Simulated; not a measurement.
# Phonon branches of WC

Qusongite (WC, space group P6̄m2, No. 187); a = 2.922 Å and c = 2.848 Å. The plot shows phonons computed with PBE from force constants that density-functional perturbation theory gave on 6 × 6 × 4 wavevectors, at the computed lattice constants. Acoustic and optical branches have colours of their own. The density of states is smoothed a little. Dots mark the points of the path between which the lines are smooth curves.

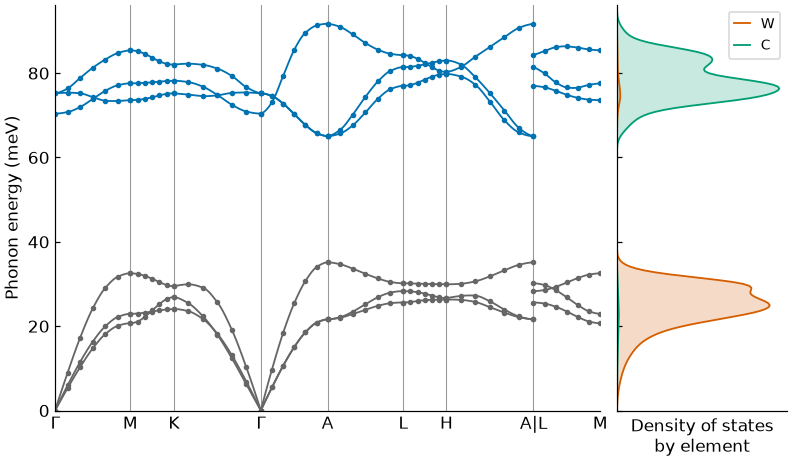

On the lines shown the spectrum ends at 91.7 meV, at A. Between 35.1 and 65.1 meV there are no modes; this gap parts the acoustic from the optical branches. W has most of the kinetic energy under the gap (nearly 100 %), C over it (nearly 100 %). The zero-point energy comes to 77 meV per atom.

Cost of the run (DFPT phonons and electron-phonon coupling, PBE, WC, 2 atoms, k-mesh 12×12×12, cutoff 420 eV, q-mesh 6×6×4, dense mesh 24×24×20): 58 s of wall time on 1 × NVIDIA GB200 (shared by up to 2 runs) with 16 threads of Arm Neoverse V2, shared host.
